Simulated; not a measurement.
## Molecular dynamics, with input and output: C$_{2}$H$_{4}$ClOSi (part 1 of 2)

- system: C$_{2}$H$_{4}$ClOSi, multiplicity 2, SMILES C=C[Si](O)Cl
- method: ROKS r2SCAN/6-31G*

The geometry comes from this level: PBE0-D4/def2-TZVP.

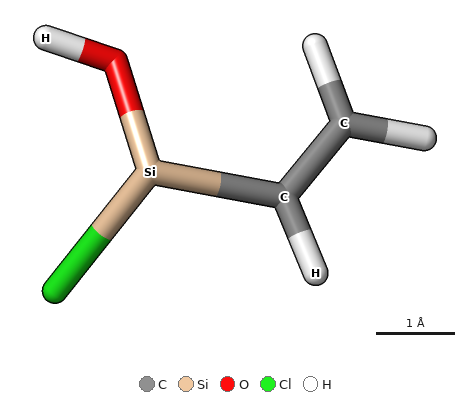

The input geometry (stick view, seen at a tilt). Bond lengths as drawn: Cl–Si 2.07 Å, C–C 1.33 Å, C–H 1.09 Å, C–Si 1.84 Å, H–O 0.96 Å and O–Si 1.64 Å.

## The input
```yaml
crystal:
  periodic: [false, false, false]
  atoms:
    - {symbol: C, position_ang: [-0.625414, -1.352902, -0.528805]}
    - {symbol: C, position_ang: [-0.206910, -0.751831, 0.583996]}
    - {symbol: Si, position_ang: [0.841748, 0.764136, 0.553203]}
    - {symbol: O, position_ang: [0.752327, 1.377410, -0.968398]}
    - {symbol: Cl, position_ang: [0.154778, 2.130670, 1.950154]}
    - {symbol: H, position_ang: [-0.407323, -0.946495, -1.511221]}
    - {symbol: H, position_ang: [-1.210267, -2.267875, -0.499439]}
    - {symbol: H, position_ang: [-0.436263, -1.190937, 1.552101]}
    - {symbol: H, position_ang: [1.225923, 2.191323, -1.148689]}
basis:
  gaussian: {orbitals: "6-31G*"}
magnetization: {spin_polarized: false, initial_magnetization: 1}
hamiltonian: {xc: {name: r2SCAN}}
md: {timestep: 0.5 fs, n_steps: 30, ensemble: nvt_langevin, temperature: 300, initial_velocities: maxwell_boltzmann, friction: 0.01, seed: 50}
```

Run on 4 threads of AMD EPYC, 15 GiB of memory available, shared host.

Launched with:
```bash
dft run in.yaml --threads 4 --pin off --events-out ev --progress --plain --max-ram 10444MiB
```

## Output
```
Functional definition: r2SCAN
  name "r2SCAN"
  cite "Furness, Kaplan, Ning, Perdew & Sun, J. Phys. Chem. Lett. 11, 8208 (2020) doi:10.1021/acs.jpclett.0c02405"
  cite "Furness, Kaplan, Ning, Perdew & Sun, J. Phys. Chem. Lett. 11, 9248 (2020) doi:10.1021/acs.jpclett.0c03077"
  parent r2scan
  parameter k0 = 0.174
  parameter k1 = 0.065
  parameter a1 = 4.9479
  exchange = r2scan_x(k0 = k0, k1 = k1, a1 = a1)
  correlation = r2scan_c
1070 factors; their error is unknown
mean field evaluation 1: about -24571.3917 eV, gradient 6.8e1 eV
mean field evaluation 2: about -24534.4855 eV, gradient 1.3e2 eV
mean field evaluation 4: about -24581.9442 eV, gradient 1.1e1 eV
mean field evaluation 8: about -24582.3258 eV, gradient 1.0e-1 eV
mean field evaluation 16: about -24582.2448 eV, gradient 2.9e-3 eV
mean field -24582.24478845 eV, -903.3808335315 hartree, gradient 8.5e-5 eV, S^2 0.750000; 0 other end points of the search recorded, 0 dependent functions left out
the calculation of the forces begins
reference -24582.24479851 eV, -903.3808339011 hartree; 28, 27 occupied and 63, 64 virtual orbitals, 1070 factors
md step     0: t =     0.00 fs  T =   266.7 K  F+E_penalty+E_count = -24582.24478845 eV  E_kin = 0.310224 eV  (35 SCF iters)
these checks for a lower state are left out or cut short: starts, cluster_reference, orbital_swaps, neighbouring_geometries, increment
1070 factors; their error is unknown
mean field -24582.22400507 eV, -903.3800697565 hartree, gradient 2.1e-5 eV, S^2 0.750000; 0 other end points of the search recorded, 0 dependent functions left out
the calculation of the forces begins
reference -24582.22401513 eV, -903.3800701260 hartree; 28, 27 occupied and 63, 64 virtual orbitals, 1070 factors
md step     1: t =     0.50 fs  T =   247.0 K  F+E_penalty+E_count = -24582.22400507 eV  E_kin = 0.287359 eV  (33 SCF iters)
[... from here on the SCF iterations and repeated set-up lines of each step are left out, up to the last step ...]
md step     2: t =     1.00 fs  T =   205.2 K  F+E_penalty+E_count = -24582.18968766 eV  E_kin = 0.238669 eV  (34 SCF iters)
md step     3: t =     1.50 fs  T =   181.4 K  F+E_penalty+E_count = -24582.15862767 eV  E_kin = 0.211014 eV  (33 SCF iters)
md step     4: t =     2.00 fs  T =   159.5 K  F+E_penalty+E_count = -24582.14353974 eV  E_kin = 0.185539 eV  (35 SCF iters)
md step     5: t =     2.50 fs  T =   153.9 K  F+E_penalty+E_count = -24582.14228255 eV  E_kin = 0.179079 eV  (34 SCF iters)
md step     6: t =     3.00 fs  T =   158.7 K  F+E_penalty+E_count = -24582.14887646 eV  E_kin = 0.184666 eV  (34 SCF iters)
md step     7: t =     3.50 fs  T =   160.5 K  F+E_penalty+E_count = -24582.15287540 eV  E_kin = 0.186701 eV  (34 SCF iters)
md step     8: t =     4.00 fs  T =   158.4 K  F+E_penalty+E_count = -24582.14455821 eV  E_kin = 0.184230 eV  (34 SCF iters)
md step     9: t =     4.50 fs  T =   132.1 K  F+E_penalty+E_count = -24582.12364634 eV  E_kin = 0.153717 eV  (34 SCF iters)
md step    10: t =     5.00 fs  T =   112.6 K  F+E_penalty+E_count = -24582.09635826 eV  E_kin = 0.131022 eV  (34 SCF iters)
md step    11: t =     5.50 fs  T =    98.4 K  F+E_penalty+E_count = -24582.07055739 eV  E_kin = 0.114463 eV  (33 SCF iters)
md step    12: t =     6.00 fs  T =    82.3 K  F+E_penalty+E_count = -24582.05301694 eV  E_kin = 0.095720 eV  (35 SCF iters)
md step    13: t =     6.50 fs  T =    72.1 K  F+E_penalty+E_count = -24582.04803070 eV  E_kin = 0.083895 eV  (35 SCF iters)
md step    14: t =     7.00 fs  T =    90.8 K  F+E_penalty+E_count = -24582.05946497 eV  E_kin = 0.105647 eV  (35 SCF iters)
md step    15: t =     7.50 fs  T =   105.9 K  F+E_penalty+E_count = -24582.08394213 eV  E_kin = 0.123144 eV  (34 SCF iters)
md step    16: t =     8.00 fs  T =   131.0 K  F+E_penalty+E_count = -24582.11170022 eV  E_kin = 0.152384 eV  (34 SCF iters)
md step    17: t =     8.50 fs  T =   151.3 K  F+E_penalty+E_count = -24582.13241482 eV  E_kin = 0.176048 eV  (34 SCF iters)
md step    18: t =     9.00 fs  T =   157.6 K  F+E_penalty+E_count = -24582.13794984 eV  E_kin = 0.183324 eV  (34 SCF iters)
md step    19: t =     9.50 fs  T =   139.5 K  F+E_penalty+E_count = -24582.12909393 eV  E_kin = 0.162293 eV  (34 SCF iters)
md step    20: t =    10.00 fs  T =   146.8 K  F+E_penalty+E_count = -24582.11854998 eV  E_kin = 0.170813 eV  (37 SCF iters)
md step    21: t =    10.50 fs  T =   148.0 K  F+E_penalty+E_count = -24582.11601616 eV  E_kin = 0.172200 eV  (35 SCF iters)
md step    22: t =    11.00 fs  T =   154.7 K  F+E_penalty+E_count = -24582.12464182 eV  E_kin = 0.179965 eV  (34 SCF iters)
md step    23: t =    11.50 fs  T =   175.9 K  F+E_penalty+E_count = -24582.14130317 eV  E_kin = 0.204609 eV  (33 SCF iters)
md step    24: t =    12.00 fs  T =   185.1 K  F+E_penalty+E_count = -24582.15577865 eV  E_kin = 0.215378 eV  (34 SCF iters)
md step    25: t =    12.50 fs  T =   194.6 K  F+E_penalty+E_count = -24582.16031086 eV  E_kin = 0.226403 eV  (34 SCF iters)
md step    26: t =    13.00 fs  T =   187.3 K  F+E_penalty+E_count = -24582.15139735 eV  E_kin = 0.217884 eV  (33 SCF iters)
md step    27: t =    13.50 fs  T =   185.0 K  F+E_penalty+E_count = -24582.13023090 eV  E_kin = 0.215219 eV  (34 SCF iters)
md step    28: t =    14.00 fs  T =   149.5 K  F+E_penalty+E_count = -24582.10515218 eV  E_kin = 0.173869 eV  (34 SCF iters)
md step    29: t =    14.50 fs  T =   135.5 K  F+E_penalty+E_count = -24582.08660707 eV  E_kin = 0.157660 eV  (34 SCF iters)
these checks for a lower state are left out or cut short: starts, cluster_reference, orbital_swaps, neighbouring_geometries, increment
1070 factors; their error is unknown
mean field evaluation 256: about -24582.0796 eV, gradient 1.8e-3 eV
mean field -24582.07964710 eV, -903.3747646990 hartree, gradient 2.0e-5 eV, S^2 0.750000; 0 other end points of the search recorded, 0 dependent functions left out
the calculation of the forces begins
reference -24582.07965723 eV, -903.3747650711 hartree; 28, 27 occupied and 63, 64 virtual orbitals, 1070 factors
1070 factors; their error is unknown
mean field evaluation 288: about -24578.7430 eV, gradient 5.8e0 eV
mean field -24582.07964710 eV, -903.3747646990 hartree, gradient 2.5e-5 eV, S^2 0.750000; 2 other end points of the search recorded, 0 dependent functions left out
the calculation of the forces begins
reference -24582.07965723 eV, -903.3747650711 hartree; 28, 27 occupied and 63, 64 virtual orbitals, 1070 factors
md step    30: t =    15.00 fs  T =   132.1 K  F+E_penalty+E_count = -24582.07964710 eV  E_kin = 0.153640 eV  (54 SCF iters)
```

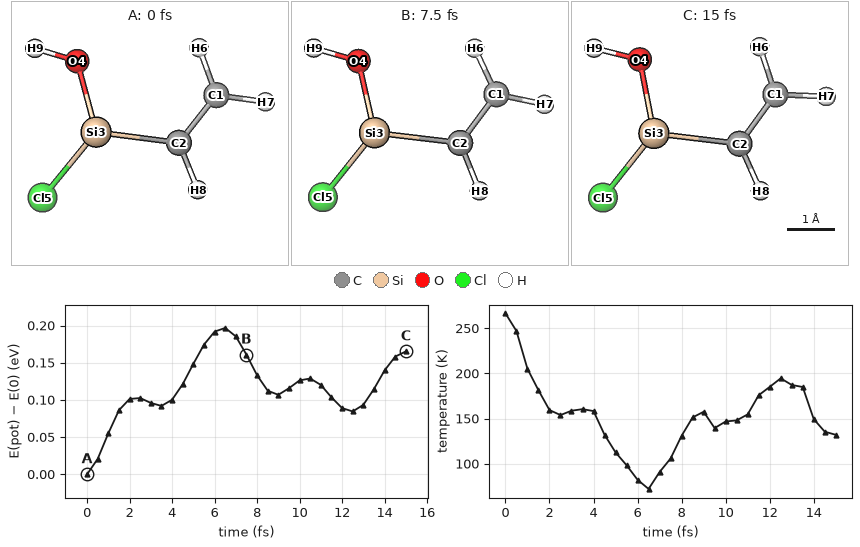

Frames of the molecular dynamics (ball-and-stick, seen on its broad side) above the curves, on which the letters mark them. The trajectory kept here has 31 frames over 15 fs. The temperature starts at 267 K, ranges from 72 to 267 K and averages 155 K over the second half. The potential energy ends 0.165 eV above its first value. After an unweighted best fit of the last frame on the first, the root-mean-square displacement is 0.06 Å, and H7 has moved furthest (0.09 Å).

```
Total energy: -24582.07965723 eV, -903.3747650711 hartree
Atom 0 at    -0.650075    -1.316644    -0.547070 Å, force    -0.203160    -0.982692     0.320091 eV/Å
Atom 1 at    -0.214010    -0.764304     0.606986 Å, force    -0.139673     0.097029    -0.129624 eV/Å
Atom 2 at     0.869931     0.793722     0.593530 Å, force    -0.009198    -1.560764    -1.171075 eV/Å
Atom 3 at     0.790448     1.301841    -1.006103 Å, force     0.893497     1.840233     0.176655 eV/Å
Atom 4 at     0.156932     2.136627     1.931050 Å, force    -0.445570     0.821575     0.701547 eV/Å
Atom 5 at    -0.385263    -0.970013    -1.532392 Å, force     0.258337     0.598090    -0.219124 eV/Å
Atom 6 at    -1.265384    -2.246500    -0.624250 Å, force     0.327879     0.659791     0.562741 eV/Å
Atom 7 at    -0.504259    -1.224015     1.572073 Å, force     0.169909     0.241437    -0.451174 eV/Å
Atom 8 at     1.249870     2.194009    -1.155857 Å, force    -0.852021    -1.714699     0.209962 eV/Å
Dipole moment:     0.127950    -0.052605    -0.205802 e Å
```

## Trajectory as extended XYZ (Å, eV, eV/Å), 31 frames, from step=0 to step=30
```
9
Properties=species:S:1:pos:R:3:forces:R:3 step=0 time_fs=0.0 energy=-24582.24479 temperature=266.7
C    -0.6254   -1.3529   -0.5288   -0.1280  -0.2054  -0.4001
C    -0.2069   -0.7518    0.5840    0.1462   0.2694   0.4291
Si    0.8417    0.7641    0.5532    0.3001  -0.2816   0.2433
O     0.7523    1.3774   -0.9684   -0.2865  -0.1822  -0.4555
Cl    0.1548    2.1307    1.9502   -0.1422   0.2288   0.2664
H    -0.4073   -0.9465   -1.5112    0.0190   0.0390  -0.1402
H    -1.2103   -2.2679   -0.4994   -0.0924  -0.1326  -0.0183
H    -0.4363   -1.1909    1.5521   -0.0442  -0.0815   0.1384
H     1.2259    2.1913   -1.1487    0.2278   0.3461  -0.0630
9
Properties=species:S:1:pos:R:3:forces:R:3 step=1 time_fs=0.5 energy=-24582.22401 temperature=247.0
C    -0.6252   -1.3522   -0.5303   -0.2394  -0.3487  -0.2050
C    -0.2085   -0.7558    0.5847    0.2874   0.5482   0.2520
Si    0.8425    0.7664    0.5545    0.2511  -0.4337   0.2464
O     0.7539    1.3755   -0.9677   -0.7308  -0.9379  -0.2861
Cl    0.1545    2.1307    1.9488   -0.1605   0.2637   0.2934
H    -0.4069   -0.9333   -1.5038    0.0144  -0.0096  -0.2746
H    -1.2133   -2.2698   -0.4867   -0.0147   0.0043  -0.1392
H    -0.4439   -1.1856    1.5469   -0.0819  -0.2135   0.3722
H     1.2165    2.1767   -1.1481    0.6744   1.1272  -0.2591
9
Properties=species:S:1:pos:R:3:forces:R:3 step=2 time_fs=1.0 energy=-24582.18969 temperature=205.2
C    -0.6252   -1.3516   -0.5319   -0.3532  -0.4919  -0.0290
C    -0.2101   -0.7593    0.5852    0.4039   0.7735   0.1235
Si    0.8433    0.7686    0.5557    0.2072  -0.5757   0.2526
O     0.7552    1.3735   -0.9670   -1.1147  -1.5973  -0.1389
Cl    0.1542    2.1307    1.9475   -0.1781   0.2980   0.3203
H    -0.4074   -0.9201   -1.4977    0.0042  -0.0678  -0.3744
H    -1.2169   -2.2724   -0.4737    0.0762   0.1607  -0.2621
H    -0.4516   -1.1820    1.5430   -0.1047  -0.3099   0.5431
H     1.2087    2.1647   -1.1484    1.0593   1.8104  -0.4351
9
Properties=species:S:1:pos:R:3:forces:R:3 step=3 time_fs=1.5 energy=-24582.15863 temperature=181.4
C    -0.6259   -1.3509   -0.5335   -0.4380  -0.6049   0.1263
C    -0.2117   -0.7627    0.5855    0.4897   0.9461   0.0800
Si    0.8443    0.7708    0.5572    0.1678  -0.7097   0.2525
O     0.7564    1.3713   -0.9663   -1.3357  -1.9763  -0.0558
Cl    0.1541    2.1307    1.9462   -0.1963   0.3332   0.3494
H    -0.4082   -0.9078   -1.4922   -0.0061  -0.1204  -0.4572
H    -1.2198   -2.2747   -0.4625    0.1442   0.2866  -0.3730
H    -0.4597   -1.1797    1.5414   -0.1059  -0.3630   0.6215
H     1.2044    2.1570   -1.1496    1.2803   2.2082  -0.5438
9
Properties=species:S:1:pos:R:3:forces:R:3 step=4 time_fs=2.0 energy=-24582.14354 temperature=159.5
C    -0.6268   -1.3503   -0.5350   -0.4839  -0.6693   0.2592
C    -0.2131   -0.7659    0.5857    0.5469   1.0761   0.1150
Si    0.8452    0.7728    0.5588    0.1375  -0.8329   0.2457
O     0.7575    1.3688   -0.9658   -1.3315  -1.9610  -0.0708
Cl    0.1542    2.1309    1.9448   -0.2158   0.3697   0.3812
H    -0.4085   -0.8965   -1.4871   -0.0167  -0.1686  -0.5281
H    -1.2218   -2.2755   -0.4526    0.1769   0.3604  -0.4720
H    -0.4684   -1.1777    1.5419   -0.0882  -0.3812   0.6211
H     1.2039    2.1550   -1.1513    1.2747   2.2068  -0.5513
9
Properties=species:S:1:pos:R:3:forces:R:3 step=5 time_fs=2.5 energy=-24582.14228 temperature=153.9
C    -0.6278   -1.3499   -0.5362   -0.5022  -0.6863   0.3533
C    -0.2143   -0.7688    0.5857    0.5759   1.1627   0.2215
Si    0.8461    0.7747    0.5602    0.1161  -0.9467   0.2488
O     0.7587    1.3662   -0.9654   -1.1452  -1.6230  -0.1792
Cl    0.1543    2.1310    1.9433   -0.2350   0.4047   0.4117
H    -0.4087   -0.8857   -1.4829   -0.0316  -0.2258  -0.5660
H    -1.2235   -2.2752   -0.4433    0.1877   0.3980  -0.5617
H    -0.4775   -1.1760    1.5442   -0.0502  -0.3663   0.5453
H     1.2051    2.1585   -1.1531    1.0846   1.8828  -0.4737
9
Properties=species:S:1:pos:R:3:forces:R:3 step=6 time_fs=3.0 energy=-24582.14888 temperature=158.7
C    -0.6290   -1.3495   -0.5375   -0.4948  -0.6622   0.4140
C    -0.2154   -0.7712    0.5855    0.5809   1.2101   0.3901
Si    0.8470    0.7765    0.5614    0.1017  -1.0545   0.2634
O     0.7598    1.3631   -0.9650   -0.8126  -1.0132  -0.3701
Cl    0.1543    2.1311    1.9419   -0.2538   0.4386   0.4416
H    -0.4092   -0.8762   -1.4799   -0.0476  -0.2832  -0.5780
H    -1.2249   -2.2738   -0.4353    0.1752   0.3970  -0.6367
H    -0.4861   -1.1748    1.5482    0.0044  -0.3230   0.4017
H     1.2080    2.1666   -1.1551    0.7466   1.2903  -0.3260
9
Properties=species:S:1:pos:R:3:forces:R:3 step=7 time_fs=3.5 energy=-24582.15287 temperature=160.5
C    -0.6304   -1.3491   -0.5385   -0.4551  -0.5886   0.4346
C    -0.2163   -0.7730    0.5851    0.5594   1.2149   0.6021
Si    0.8480    0.7783    0.5627    0.0938  -1.1560   0.2822
O     0.7606    1.3596   -0.9643   -0.4009  -0.2446  -0.6097
Cl    0.1545    2.1311    1.9403   -0.2731   0.4739   0.4737
H    -0.4097   -0.8678   -1.4779   -0.0650  -0.3405  -0.5663
H    -1.2257   -2.2711   -0.4297    0.1385   0.3564  -0.6903
H    -0.4944   -1.1746    1.5531    0.0731  -0.2564   0.2116
H     1.2131    2.1777   -1.1576    0.3293   0.5409  -0.1380
9
Properties=species:S:1:pos:R:3:forces:R:3 step=8 time_fs=4.0 energy=-24582.14456 temperature=158.4
C    -0.6319   -1.3488   -0.5397   -0.3909  -0.4755   0.4185
C    -0.2173   -0.7745    0.5846    0.5168   1.1872   0.8403
Si    0.8491    0.7800    0.5640    0.0882  -1.2502   0.2954
O     0.7614    1.3562   -0.9638   -0.0065   0.5027  -0.8419
Cl    0.1546    2.1310    1.9388   -0.2926   0.5102   0.5070
H    -0.4106   -0.8598   -1.4773   -0.0856  -0.4047  -0.5208
H    -1.2258   -2.2681   -0.4259    0.0862   0.2918  -0.7290
H    -0.5027   -1.1758    1.5590    0.1550  -0.1706  -0.0172
H     1.2185    2.1899   -1.1608   -0.0707  -0.1909   0.0477
9
Properties=species:S:1:pos:R:3:forces:R:3 step=9 time_fs=4.5 energy=-24582.12365 temperature=132.1
C    -0.6333   -1.3487   -0.5409   -0.3125  -0.3428   0.3886
C    -0.2179   -0.7757    0.5842    0.4512   1.1303   1.0647
Si    0.8501    0.7814    0.5652    0.0855  -1.3296   0.2993
O     0.7621    1.3527   -0.9637    0.3318   1.1545  -1.0396
Cl    0.1549    2.1308    1.9374   -0.3105   0.5438   0.5373
H    -0.4115   -0.8534   -1.4783   -0.1079  -0.4725  -0.4446
H    -1.2257   -2.2655   -0.4235    0.0330   0.2253  -0.7554
H    -0.5108   -1.1778    1.5655    0.2439  -0.0760  -0.2621
H     1.2232    2.2021   -1.1639   -0.4144  -0.8329   0.2119
```

Timing: the run behind this (9 atoms in its input) took 30 s of wall time on 4 threads of AMD EPYC 9R45. The machine was shared, so the time is rough. The program was a development build.
